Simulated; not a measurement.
# H2PtO2 (model structure) sheet: optical absorption, part 2 of 2

Wanted: the polarisability per area and the absorbance of a H2PtO2 (model structure) sheet. The cell was made here by substitution or stacking, whether or not such a phase is known.

DFT, PBE, plane-wave PAW, default files, scalar-relativistic, independent-particle optical response without local fields.

So far: The starting structure; Relaxation.

### Step 3. Ground state and bands

First the ground state: is it a metal or has it a gap?

This step: DFT, PBE, plane-wave PAW, default files, scalar-relativistic, ground state.

The cell differs from the one that the last finished run ended in (c 32.034 → 18.480 Å).

input.yaml reads:

```yaml
crystal:
  lattice:
    - [3.6176921598, -0.174814106, 0.0]
    - [1.6351938517, 3.2317793245, 0.0]
    - [0.0, 0.0, 18.48]
  atoms:
    - { symbol: Pt, position: [0.331727042, 0.331727042, 0.5] }
    - { symbol: O, position: [0.6465844378, 0.6465844378, 0.4585694322] }
    - { symbol: O, position: [0.0168696462, 0.0168696462, 0.5414305678] }
    - { symbol: H, position: [0.6466605197, 0.6466605197, 0.4057876322] }
    - { symbol: H, position: [1.0167935643, 1.0167935643, 0.5942123678] }
kpoints:
  mp_grid: { grid: [8, 8, 1] }
  band_path:
    path:
      - [0.0, 0.0, 0.0]
      - [0.35514404, -0.35514404, 0.0]
      - [0.64485596, 0.35514404, 0.0]
      - [0.5, 0.5, 0.0]
      - [0.0, 0.0, 0.0]
    npoints: 15
scf:
  occupations: { method: fermi_dirac, width: 0.05 }
  n_extra_bands: 9
hamiltonian:
  xc: pbe
  pseudopotentials: { kind: paw }
output:
  forces: true
  stress: true
  populations: true
  write_bands: true
  write_density: true
  write_potential: true
  elf: true
  volumetric_format: npy
```

Started as:

```
$ dft run input.yaml --threads 4 --pin off --max-ram 8192MiB --backend cpu --events-out ev --progress --plain --runs-dir out
```

Numbers of over 12 decimals in the logs are rounded to 6 here.

What it wrote:

```text
[...]
Crystal: 5 atoms, lattice volume = 221.343 Å³
Basis set: ecut = 420 eV, 4301 PW (Γ), exchange–correlation on 50×50×250 points (8 copies of the dense FFT grid, shifted against one another)
Bands: 25, of which v1, the nominal top of the filled ones, is band 16 counted from 1 (15 counted from 0)
Symmetry: 4 space group operations
[...]
k-points: 21 of 64
[...]
SCF iter   1: F=—  HF=-13686.219882 eV  |F-HF|=—  |Δ(HF+E_count)|=         —  Δρ=6.77e-3  dr2=4.78e-2  ethr=1.77e-3  ⟨swp⟩=5.9  Hψ=2548  notcnv=0  defer=13
[...]
SCF iter   7: F=-13686.208298 eV  HF=-13686.208298 eV  |F-HF|=1.23e-7  |Δ(HF+E_count)|=   7.87e-7  Δρ=6.78e-6  dr2=4.79e-8  ethr=3.13e-10  ⟨swp⟩=14.2  Hψ=4180  notcnv=0
SCF 1 converged in 7 iterations: F = -13686.208298 eV  dr2 = 4.79e-8
[...]
NSCF: frozen V_eff on 61 k-points
WARN: The input density's exchange-correlation potential varies sharply where the density is thin. Do not read a vacuum level from v_tot or v_xc, or from such a field of the output density. On a cell that repeats whose density bears no net charge and no dipole along the vacuum's axis use v_es (v_loc + v_h of the components); under efield.dipole_correction with no amplitude use v_es + v_field, which holds any external [...]
SCF converged after 7 iterations
Free energy (F): -13686.208298 eV
[...]
Internal energy: -13686.185738 eV  (E = F + TS)
E sigma→0 (E₀):  -13686.197018 eV
Entropy (-TS):   -0.022560 eV (-4.512 meV/atom)
Fermi energy:    0.000823 eV
[...]
--- Forces (eV/Å), atoms counted from 1 ---
  atom   1  Pt    -0.00000000     0.00000000     0.00000000
  atom   2  O      0.03169138     0.01844309    -0.02681225
  atom   3  O     -0.03169138    -0.01844309     0.02681225
  atom   4  H     -0.00144372    -0.00084018     0.00883784
  atom   5  H      0.00144372     0.00084018    -0.00883784
  max |Σ_I F_I| component: 0.00e0 eV/Å
--- Stress (GPa, compression-positive) ---
        0.022764       0.009725      -0.031484
        0.009725       0.011712      -0.018322
       -0.031475      -0.018317       0.008517
  P = ⅓ Tr σ = 0.0143 GPa (0.143 kbar)
--- Band table (eV; the first three rows and the last of 21) ---
  k-point 0: bands = [... 12 lower, -2.1932, -2.1284, -1.8620, 0.3077, 0.8170, 1.3781, 1.6280, 2.5776, ... 5 higher]
  k-point 1: bands = [... 12 lower, -2.1083, -2.0321, -1.7846, 0.4540, 0.5609, 1.5140, 1.7279, 2.7771, ... 5 higher]
  k-point 2: bands = [... 12 lower, -2.0545, -1.8826, -1.8075, -0.2319, 0.8973, 1.9293, 2.2304, 3.4191, ... 5 higher]
  k-point 20: bands = [... 12 lower, -2.2336, -2.0668, -1.8925, -0.5808, 0.0834, 4.1345, 4.8942, 5.0274, ... 5 higher]
--- Löwdin populations: 5 sites ---
  site symbol       q [e]
     0     Pt     17.2418
     1      O      6.6665
     2      O      6.6665
     3      H      0.6068
     4      H      0.6068
  spilling = 0.006610 (of n_electrons = 32.000000)
```

Elapsed: 1.2 s, on 4 threads of AMD EPYC 9R45, shared host; peak memory 0.68 GiB.

Numbers from this step:

```
free energy         : -13686.2083 eV
Fermi energy        : 8.23e-4 eV
electrons           : 32
symmetry operations : 4
gap on the path     : 0 eV
```

There are states at the Fermi level within the smearing, so the occupations stay smeared and the carriers get a Drude term. The cell is left with forces up to 0.05 eV/Å after its relaxation.

Electronic bands along the path, in eV, zero at the Fermi level; # counts the bands kept:

| point | #7 | #8 | #9 | #10 | #11 | #12 | #13 | #14 |
| --- | --- | --- | --- | --- | --- | --- | --- | --- |
| Γ | -2.19 | -2.13 | -1.86 | 0.31 | 0.82 | 1.38 | 1.63 | 2.58 |
| X | -2.18 | -1.87 | -1.75 | -0.61 | -0.14 | 4.92 | 4.97 | 5.40 |
| A1 | -2.18 | -1.87 | -1.75 | -0.61 | -0.14 | 4.92 | 4.97 | 5.40 |
| Y | -2.23 | -2.07 | -1.89 | -0.58 | 0.08 | 4.13 | 4.89 | 5.03 |
| Γ | -2.19 | -2.13 | -1.86 | 0.31 | 0.82 | 1.38 | 1.63 | 2.58 |

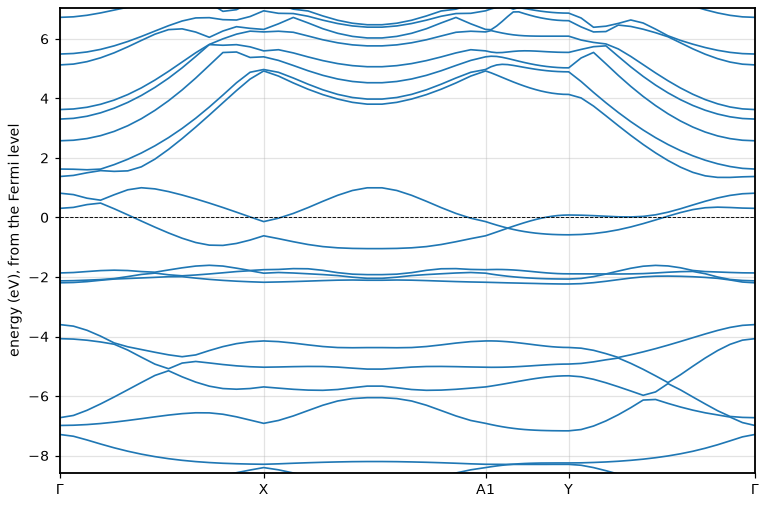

Electronic bands along the path.

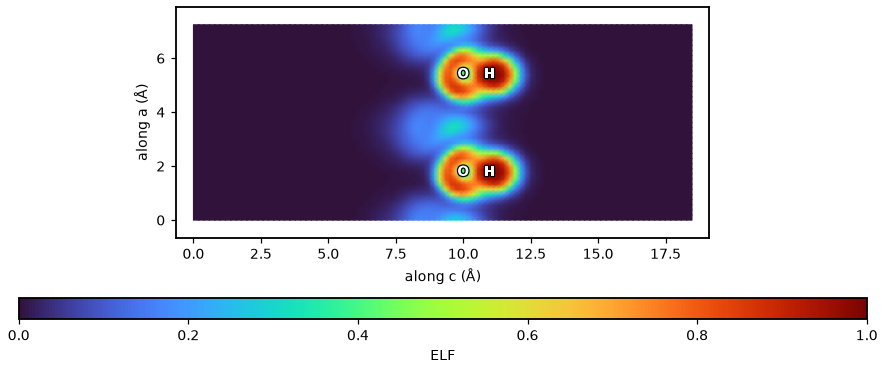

ELF in the ca plane at fractional y = 0.017, with atoms of O and H within 0.2 Å of it. It is the smooth field of the valence electrons, not physical close to the nuclei. The map starts off the cell's origin, so that atoms lie inside it.

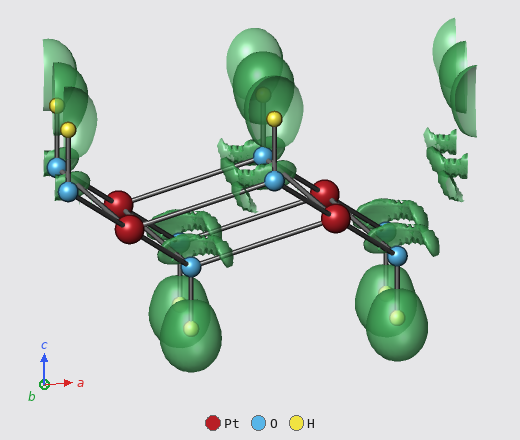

Surface of ELF = 0.85. 2×2×1 cells are drawn.

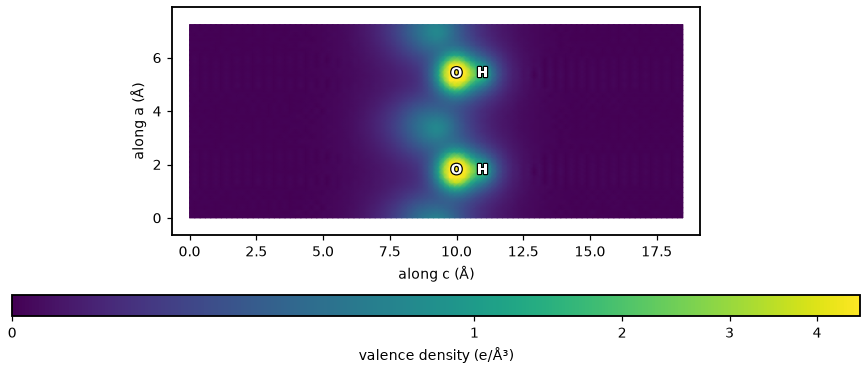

Valence density in the ca plane at fractional y = 0.017, with atoms of O and H within 0.2 Å of it. It is the smooth field of the valence electrons, not physical close to the nuclei. The map starts off the cell's origin, so that atoms lie inside it. The colour scale is stretched toward low values.

### Step 4. Spectrum

With the density converged, the vertical transitions are summed over the zone.

This step: DFT, PBE, plane-wave PAW, default files, scalar-relativistic, independent-particle optical response without local fields.

input.yaml, the sections that differ from step 3:

```yaml
kpoints:
  mp_grid: { grid: [11, 11, 1] }
scf:
  occupations: { method: fermi_dirac, width: 0.05 }
output:
  optics:
    e_range: [0, 12]
    de: 0.05
    sigma: 0.05
    drude_damping: 0.1
    nscf_kmesh: { grid: [16, 16, 1] }
    bands: { spectra_wanted_up_to: 12 }
# crystal, hamiltonian: as in step 3
```

What it wrote:

```text
[...]
Crystal: 5 atoms, lattice volume = 221.343 Å³
Basis set: ecut = 420 eV, 4301 PW (Γ)
Bands: 21, of which v1, the nominal top of the filled ones, is band 16 counted from 1 (15 counted from 0)
Symmetry: 4 space group operations
[...]
k-points: 36 of 121
[...]
SCF iter   1: F=—  HF=-13686.226326 eV  |F-HF|=—  |Δ(HF+E_count)|=         —  Δρ=6.79e-3  dr2=4.93e-2  ethr=1.77e-3  ⟨swp⟩=6.1  Hψ=3737  notcnv=0
[...]
SCF iter  10: F=-13686.214060 eV  HF=-13686.214060 eV  |F-HF|=7.28e-12  |Δ(HF+E_count)|=  6.55e-11  Δρ=3.43e-8  dr2=1.24e-12  ethr=1.00e-12  ⟨swp⟩=4.1  Hψ=2076  notcnv=0
SCF 1 converged in 10 iterations: F = -13686.214060 eV  dr2 = 1.24e-12
[...]
WARN: output.optics: on 15 of the rows wanted, those up to 12.000 eV, the energy-loss function is not bounded in the bands left out, and is left empty along some axis. In full: what the bands over the 57 summed would add to eps1, eps2 and the energy-loss function is held between a lower and an upper bound (14 Lanczos steps). eps1, eps2 and their loss function (loss_summed_bands) are given on every row as the summed b [...]
SCF converged after 10 iterations
Free energy (F): -13686.214060 eV
[...]
Internal energy: -13686.196981 eV  (E = F + TS)
E sigma→0 (E₀):  -13686.205520 eV
Entropy (-TS):   -0.017079 eV (-3.416 meV/atom)
Fermi energy:    0.009986 eV
[...]
--- Band table (eV; the first three rows and the last of 36) ---
  k-point 0: bands = [... 12 lower, -2.1857, -2.1166, -1.8541, 0.3121, 0.8274, 1.3807, 1.6331, 2.5482, ... 1 higher]
  k-point 1: bands = [... 12 lower, -2.1266, -2.0635, -1.8035, 0.4386, 0.6357, 1.4677, 1.6724, 2.6515, ... 1 higher]
  k-point 2: bands = [... 12 lower, -2.0702, -1.9429, -1.7594, 0.1742, 0.7449, 1.6349, 1.9110, 2.9834, ... 1 higher]
  k-point 35: bands = [... 12 lower, -2.2136, -2.0425, -1.8373, -0.5388, -0.0043, 4.2409, 4.9512, 5.0938, ... 1 higher]
```

It took 23 s on 4 threads; peak memory 2 GiB.

Read-outs, printed or worked out from the files:

| Property | Result |
| --- | --- |
| strongest absorbance peak | 5.963 eV |
| peak absorbance | 7.798 % |
| bands summed | 57 |
| spectra valid up to | 18.06 eV |
| program's estimate of the k-sum error in Im epsilon | 0.17 % |
| electrons in the f-sum | 13.57 |

The absorbance of the free sheet has structure finer than the step of the table below, so its rows give means over 0.5 eV, whole bins alone (the curve runs from 0.3 to 12 eV). Peaks (eV: height): E ∥ x 1.45: 4.62, 4.45: 5.21, 5.95: 7.77, 7.95: 6.24, 8.95: 6.63, 10.30: 7.12, 11.50: 5.55; E ∥ y 4.30: 5.66, 4.50: 5.33, 5.95: 5.61, 7.95: 3.97, 8.95: 4.51, 10.35: 5.46, 11.45: 6.46.

Absorbance of the free sheet against photon energy; means over each step:

| photon energy (eV) | E ∥ x (%) | E ∥ y (%) |
| --- | --- | --- |
| 1.0 | 0.984 | 0.697 |
| 1.5 | 3.40 | 1.58 |
| 2.0 | 2.81 | 2.43 |
| 2.5 | 1.57 | 2.41 |
| 3.0 | 0.807 | 1.18 |
| 3.5 | 0.862 | 0.747 |
| 4.0 | 1.56 | 2.25 |
| 4.5 | 4.39 | 4.75 |
| 5.0 | 3.90 | 3.89 |
| 5.5 | 4.96 | 4.26 |
| 6.0 | 5.94 | 4.41 |
| 6.5 | 3.60 | 2.73 |
| 7.0 | 3.53 | 2.94 |
| 7.5 | 4.22 | 3.53 |
| 8.0 | 5.26 | 3.54 |
| 8.5 | 3.45 | 2.59 |
| 9.0 | 5.15 | 3.52 |
| 9.5 | 3.33 | 2.42 |
| 10.0 | 5.12 | 3.69 |
| 10.5 | 5.83 | 4.55 |
| 11.0 | 4.95 | 4.20 |
| 11.5 | 4.86 | 5.18 |

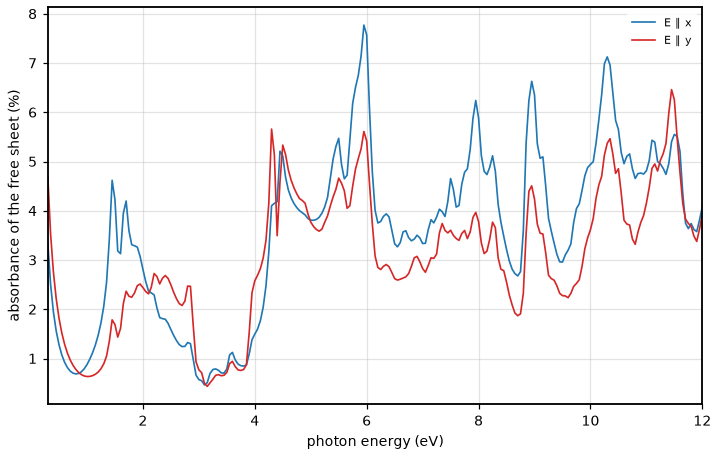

Absorbance of the free sheet against photon energy.

The Im polarisability per area has structure finer than the step of the table below, so its rows give means over 0.5 eV, whole bins alone (the curve runs from 0.3 to 12 eV). Peaks (eV: height): E ∥ x 1.45: 5.25, 1.70: 4.05, 4.45: 1.94, 5.95: 2.23, 8.95: 1.25, 10.30: 1.17; E ∥ y 1.45: 1.97, 1.70: 2.24, 4.30: 2.19, 4.50: 1.97, 5.95: 1.57, 10.35: 0.878, 11.45: 0.948.

Table of Im polarisability per area by photon energy; means over each step:

```csv
photon energy (eV),E ∥ x (Å),E ∥ y (Å)
1.0,1.53,1.13
1.5,3.67,1.65
2.0,2.31,1.96
2.5,1.02,1.57
3.0,0.434,0.650
3.5,0.389,0.337
4.0,0.615,0.895
4.5,1.60,1.75
5.0,1.28,1.27
5.5,1.49,1.27
6.0,1.67,1.22
6.5,0.905,0.678
7.0,0.821,0.680
7.5,0.923,0.766
8.0,1.09,0.721
8.5,0.665,0.493
9.0,0.951,0.639
9.5,0.570,0.410
10.0,0.847,0.602
10.5,0.930,0.716
11.0,0.743,0.626
11.5,0.700,0.750
```

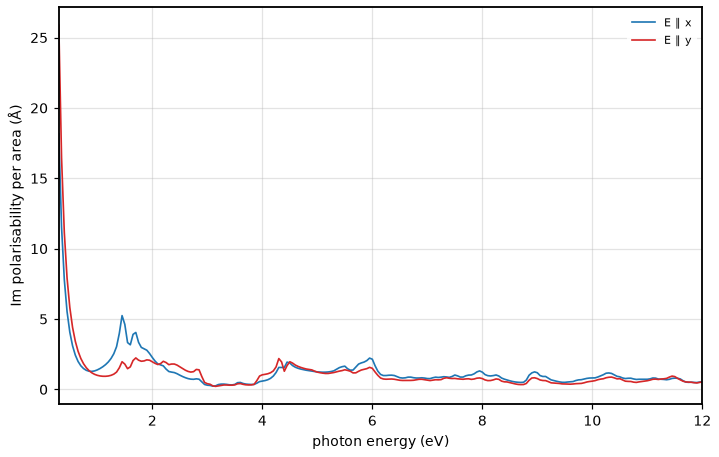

Im polarisability per area against photon energy.

Re polarisability per area against photon energy:

```csv
photon energy (eV),E ∥ x (Å),E ∥ y (Å)
1,-1.31,-4.41
2,-1.46,-0.541
3,-0.161,-0.638
4,1.20,1.19
5,0.520,0.0125
6,-0.543,-0.536
7,0.0678,-0.0469
8,-0.199,-0.176
9,-0.192,-0.0842
10,0.166,0.280
11,-0.139,0.147
12,-0.126,-0.00615
```

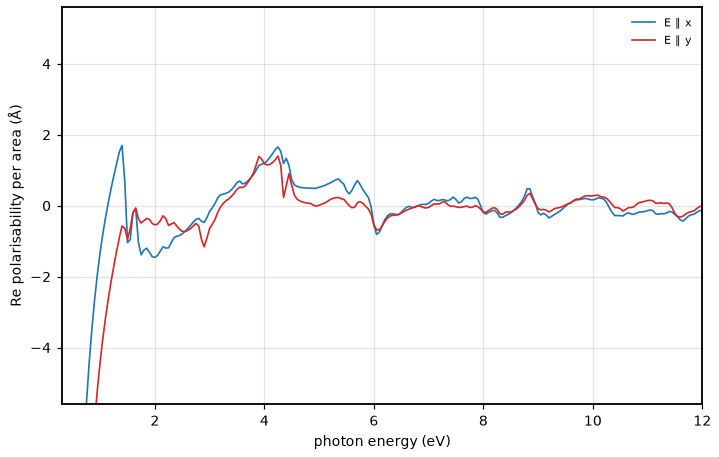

Re polarisability per area, plotted against photon energy.

### Step 5. What came out

| Item | Value |
| --- | --- |
| gap on the path | 0 eV |
| strongest absorbance peak | 5.96 eV |
| peak absorbance | 7.80 % |

What this shows: At this level (PBE, independent particles) the H2PtO2 sheet is metallic or nearly so and absorbs 2.0 % of green light at normal incidence (E ∥ x). In the base run the highest peak of the absorbance, the carriers’ rise at the lowest energies apart, is 7.8 % of normally incident light, at 5.96 eV (E ∥ x, up to 12 eV). The carriers' damping of 0.1 eV is typed, not computed; it shapes the response at the lowest energies. The run has no spin polarisation; magnetic order or correlation, untested here, could change the spectrum. Spin-orbit coupling is left out although heavy atoms are present. In the base run the cell is 18.5 Å high, and the in-plane polarisability is (ε − 1) times that height over 4π; a run in another cell uses its own height. The Fermi-Dirac width of 0.05 eV acts as an electron temperature of 580 K in the carriers' term.

[Logs are printed without paths, hosts, clocks, repeated set-up lines and the standing remarks that a program may print on its own settings, such as how far it seeks lower states.]

[Hosts, paths, dates, database ids (printed as entryN), source tags and the programs' standing remarks are cut or masked in the printed files.]
